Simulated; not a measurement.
# In_Si in SiO2 (P3_221), charge −1, part 2 of 2

Aim: the structure, spin and electronic states of In_Si in SiO2 (P3_221) with charge −1. The model is a cell of 72 host atoms with 1 Si taken out and 1 In put in.

Plane-wave PAW DFT, PBEsol; relaxation and single points of a defect supercell at fixed charge in a uniform background.

So far: The starting structure; Relaxation, PBEsol.

## Step 3: Levels and charges at this geometry

Level of this step: plane-wave PAW DFT, PBEsol; single point of a charged defect supercell on the structure relaxed with PBEsol; PAW set soft_1.

Defect states can disperse in a cell of this size, so the energy is taken again at a 2×2×2 shifted mesh, on the relaxed structure. This run also reports how far each state near the gap is spread.

The sampling is now a 2×2×2 shifted mesh.

qm1.point/input.yaml reads:

```yaml
crystal:
  checkpoint: "../qm1.relax.run"
  host: checkpoint
total_charge: -1
basis:
  ecutwfc: 420
  xc_grid: 2
hamiltonian:
  xc: pbesol
  pseudopotentials: { kind: paw, paw: { folder: soft_1 }, xc_functional: pbe }
kpoints:
  mp_grid: { grid: [2, 2, 2], shift: [0.5, 0.5, 0.5] }
scf:
  occupations: { method: fermi_dirac, width: 0.01 }
  max_iter: 60
output:
  forces: true
  eigenvalues: true
  charged_corrections:
    epsilon: [2.49, 2.49, 2.52]
    static_epsilon: [4.63, 4.63, 4.85]
    defect_position: [0.264869, 0.264869, 0.5]
  eigenstates: { localisation: true }
  populations: true
  band_densities: [{ bands: [v1, v1] }, { bands: [c1, c1] }]
  write_density: true
  write_potential: true
  volumetric_format: npy
checkpoint:
  read: "../qm1.relax.run"
  write: "../qm1.point.run"
  compress: false
  write_wavefunctions: false
  write_every: 100000
```

On the command line:

```bash
> dft run input.yaml --threads 4 --pin off --max-ram 7536MiB --backend cpu --events-out ev --progress --plain --runs-dir out
```

Numbers of over 12 decimals in the logs are rounded to 6 here.

Log:

```text
[...]
crystal.checkpoint: the structure is that of <dir>, a `relax` run, at its step 7: its result, under pbesol at a charge of -1 e; 72 atoms read, 0 with a starting moment; crystal.structure_sha256 for this input is
[...]
Crystal: 72 atoms, lattice volume = 923.038 Å³
Basis set: ecut = 420 eV, 18049 PW (Γ), exchange–correlation on 144×144×150 points (8 copies of the dense FFT grid, shifted against one another)
Bands: 269, of which v1, the nominal top of the filled ones, is band 197 counted from 1 (196 counted from 0)
Symmetry: 1 space group operations
[...]
k-points: 4 of 8 (time reversal used)
[...]
Stability of the state it starts from, as read at its close in the unpolarized treatment: not read negative (Ritz values of 1 − χ₀K, real part plus size of imaginary part, from 1.0 to 1.3, by its mixing steps under no symmetry)
[...]
iter 1 solved again at ethr=4.01e-7 eV; its pass at ethr=3.10e-3 eV (dr2=1.58e-3 eV) is discarded
[...]
SCF iter   5: F=-46812.715748 eV  HF=-46812.715748 eV  |F-HF|=1.27e-9  |Δ(HF+E_count)|=   3.67e-8  Δρ=1.83e-6  dr2=2.99e-8  ethr=2.54e-11  ⟨swp⟩=12.2  Hψ=7553  notcnv=0
SCF 1 converged in 5 iterations: F = -46812.715748 eV  dr2 = 2.99e-8
[...]
SCF converged after 5 iterations
Free energy (F): -46812.715748 eV
[...]
Internal energy: -46812.715748 eV  (E = F + TS)
E sigma→0 (E₀):  -46812.715748 eV
Fermi energy:    5.530663 eV
[...]
--- Forces (eV/Å), atoms counted from 1 ---
  atom   1  Si    -0.00017480    -0.00251251     0.00919146
  atom   2  Si    -0.00082782    -0.00206161    -0.00078129
  atom   3  Si    -0.00406694    -0.01032065    -0.00395049
  [... 1 atom left out ...]
  atom   5  O      0.00121389    -0.00288576    -0.00137756
  [... 1 atom left out ...]
  atom   7  O     -0.00574014     0.00950919     0.00850543
  [... 2 atoms left out ...]
  atom  10  Si    -0.00728663    -0.00805580     0.00429278
  atom  11  In    -0.00130034    -0.00011503     0.00120623
  [... 3 atoms left out ...]
  atom  15  O      0.01169286    -0.00094278    -0.00944970
  [... 1 atom left out ...]
  atom  17  O     -0.00335661    -0.00032027     0.00026883
  [... 3 atoms left out ...]
  atom  21  Si    -0.00486886    -0.00032565     0.00022834
  [... 1 atom left out ...]
  atom  23  O      0.00130310    -0.00095133    -0.00096762
  [... 22 atoms left out ...]
  atom  46  Si     0.00312692    -0.00307247     0.00109145
  [... 26 atoms left out ...]
  max |Σ_I F_I| component: 6.01e-5 eV/Å
[...]
F Makov-Payne    = n/a  (the rows are of the electrons' constant alone; dft place-levels tells what screens the charge)
[...]
--- Band table (eV) ---
[...]
[... further k-points left out ...]
--- Löwdin populations: 72 sites ---
  site symbol       q [e]
     0     Si      2.3015
     1     Si      2.3021
     2     Si      2.3439
  [... 1 atom left out ...]
     4      O      6.7759
  [... 1 atom left out ...]
     6      O      6.7735
  [... 2 atoms left out ...]
     9     Si      2.3439
    10     In     11.7427
  [... 3 atoms left out ...]
    14      O      6.7736
  [... 1 atom left out ...]
    16      O      6.7759
  [... 3 atoms left out ...]
    20     Si      2.3435
  [... 1 atom left out ...]
    22      O      6.7449
  [... 22 atoms left out ...]
    45     Si      2.3434
  [... 26 atoms left out ...]
  spilling = 0.013315 (of n_electrons = 394.000000)
--- Band densities, each state counted as filled ---
  window                                       electrons  max residual (eV)  cut levels
  bands: [v1, v1]                               2.000000             3.4e-9           0
  bands: [c1, c1]                               2.000000             1.7e-4           0
```

Wall time 85 s (4 threads of Arm Neoverse V1, shared host); peak memory 4.4 GiB.

Under PBEsol at a 2×2×2 shifted mesh the largest force component on this structure is 0.01 eV/Å.

States next to the filling edge at the first k-point, on the run's own zero (eigenstates.tsv). The participation number counts the atoms that a state is spread over, of 72; bands count from 0.

```csv
spin,band,energy (eV),occupation,participation,largest share on,share
both,191,2.432,2.00,15.6,O7,0.14
both,192,2.488,2.00,12.2,O15,0.15
both,193,2.804,2.00,8.6,O17,0.20
both,194,2.835,2.00,7.7,O7,0.22
both,195,2.861,2.00,7.1,O5,0.27
both,196,2.894,2.00,7.3,O15,0.23
both,197,8.397,0.00,11.2,In11,0.23
both,198,9.148,0.00,52.5,In11,0.06
both,199,9.607,0.00,58.6,O34,0.03
both,200,9.711,0.00,51.4,O8,0.04
both,201,10.013,0.00,51.6,O62,0.04
```

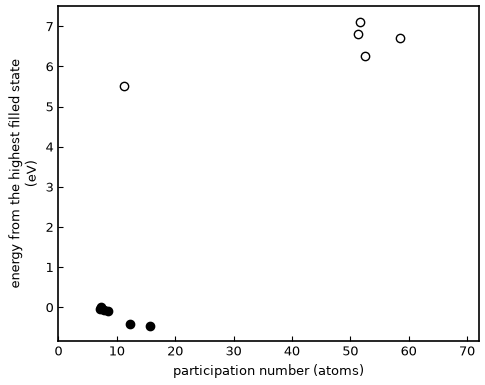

States next to the filling edge at the first k-point: energy against spread. Filled marks are occupied, open marks empty.

Under PBEsol at the first k-point of a 2×2×2 shifted mesh, the highest filled state is spread over 7 of 72 atoms, and the lowest empty one, 5.50 eV above it, is spread over 11 of 72 atoms.

Löwdin populations of the atoms near the centre, and their excess over far atoms of the same element, which can also hold differences between inequivalent host sites (the log counts sites from 0):

```csv
atom,distance from the centre (Å),electrons,excess
In11,0.18,11.743,-
O7,1.90,6.774,0.029
O15,1.91,6.774,0.029
O5,2.10,6.776,0.031
O17,2.11,6.776,0.031
Si3,3.09,2.344,0.039
Si10,3.10,2.344,0.039
Si21,3.27,2.343,0.039
```

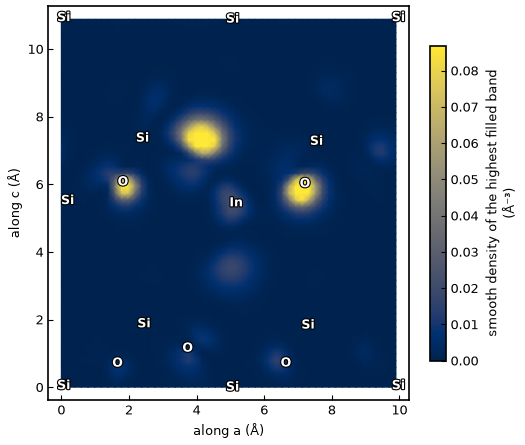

Smooth density of the highest filled band in the ac plane at fractional y = 0.265, through the centre, with atoms of Si and O and In within 0.45 Å of it.

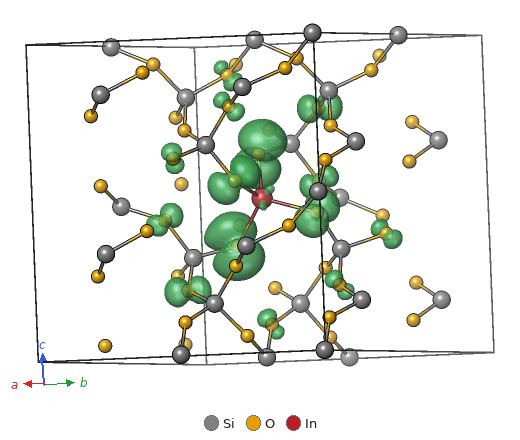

Surface of smooth density of the highest filled band = 0.021 Å⁻³, which holds about 70 % of the integral of its size. Bonds to atoms that aren't drawn are left out.

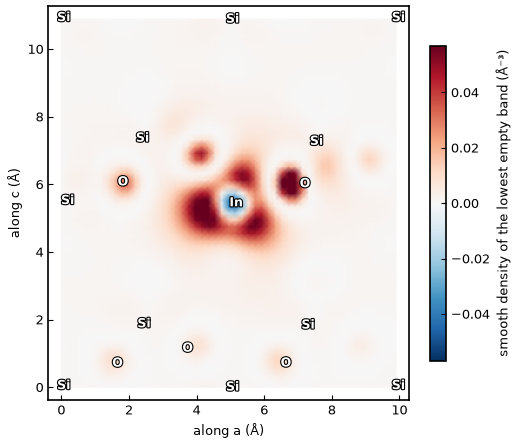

Smooth density of the lowest empty band in the ac plane at fractional y = 0.265, through the centre, with atoms of Si and O and In within 0.45 Å of it.

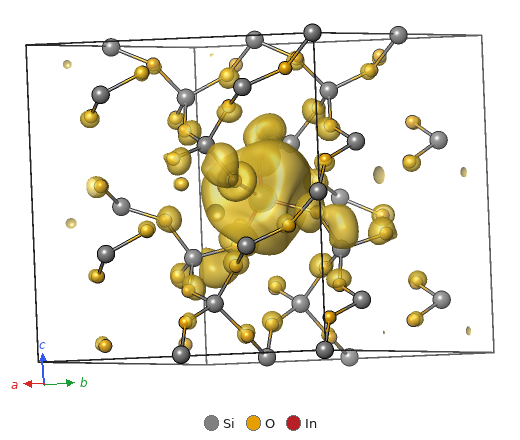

Surfaces of smooth density of the lowest empty band = ±0.0086 Å⁻³, which hold about 50 % of the integral of its size. The two colours are the two signs. Bonds to atoms that aren't drawn are left out.

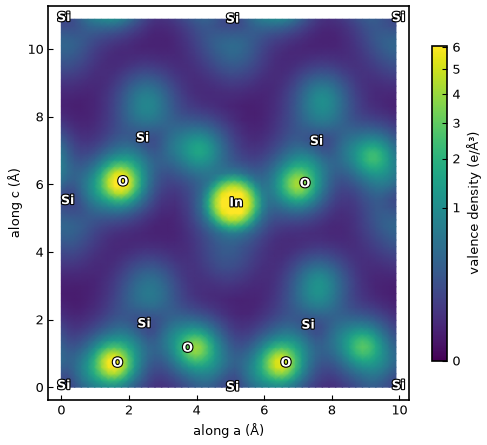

Valence density in the ac plane at fractional y = 0.265, through the centre, with atoms of Si and O and In within 0.45 Å of it. It is the smooth field of the valence electrons, not physical close to the nuclei. The colour scale is stretched toward low values.

From the caveats of place-levels on the PBEsol run of this state at a 2×2×2 shifted mesh, each cut to its opening words:

- charge −1: it parts from the run at its places by a charge that spreads by about 2.7 Å along one vector (1.9 Å or more is wide), by its potential at epsilon [2.49, 2.49, [...]
- charge −1: its alignment with the host at atomic sites is doubtful: the mean over the far sites moves by -0.0659 eV from their farther parts to their nearer, more than [...]
- charge −1: its displacements don't fall off away from the defect: farther atoms stand 0.087 Å off the host's places

## Step 4: What came out

| Property | Result |
| --- | --- |
| charge | −1 |
| total moment | none, the run has no spin polarisation |
| energy gained in the first finished relaxation of this state as set up | 13.39 eV, from the randomly displaced start |
| largest displacement from the ideal sites | 0.55 Å |
| neighbours of In11 | O 1.99, O 1.99, O 2.01, O 2.01, Si 3.19, Si 3.19, Si 3.21, Si 3.21 Å |
| move of In11 off its site | 0.18 Å |
| highest filled state at the first k-point | spread over 7 of 72 atoms |
| lowest empty state at the first k-point | 5.50 eV above it, spread over 11 of 72 atoms |

What this shows: At charge −1 the cell relaxes by 13.39 eV from its start (a figure that depends in part on that start) in its first finished relaxation; after the last one (PBEsol) atoms stand up to 0.55 Å from the ideal sites; at the first k-point the highest filled state is spread over 7 of 72 atoms and the lowest empty one lies 5.50 eV above it. place-levels (PBEsol) holds charge −1 at 0 μB, and puts (0/−1) at 0.70 eV above the valence top, with a gap of 5.72 eV. The energy fell by 13.385 eV from the randomly displaced start; against the sites as typed, O17 ends farthest off, by 0.55 Å, once the mean shift is taken out. Against a neutral run at the same places, place-levels reads the difference in charge as wide (2.71 Å where it is widest against the cell, wide from 1.88 Å); the carrier so read can be that of either run. Limits: PBEsol makes the gap too small and tends to spread out bound carriers; spin–orbit coupling, which can matter with heavy atoms, is left out.

[Logs are printed without paths, hosts, clocks, repeated set-up lines and the standing remarks that a program may print on its own settings, such as how far it seeks lower states.]

[Hosts, paths, dates, database ids (printed as entryN), source tags and the programs' standing remarks are cut or masked in the printed files.]

[A defect's name tells the site on which it was built; relaxed atoms can leave that site.]

[For some hosts the program warned that the k-mesh of the response run may be too coarse for force constants and the static dielectric constant; such warnings are not shown here.]
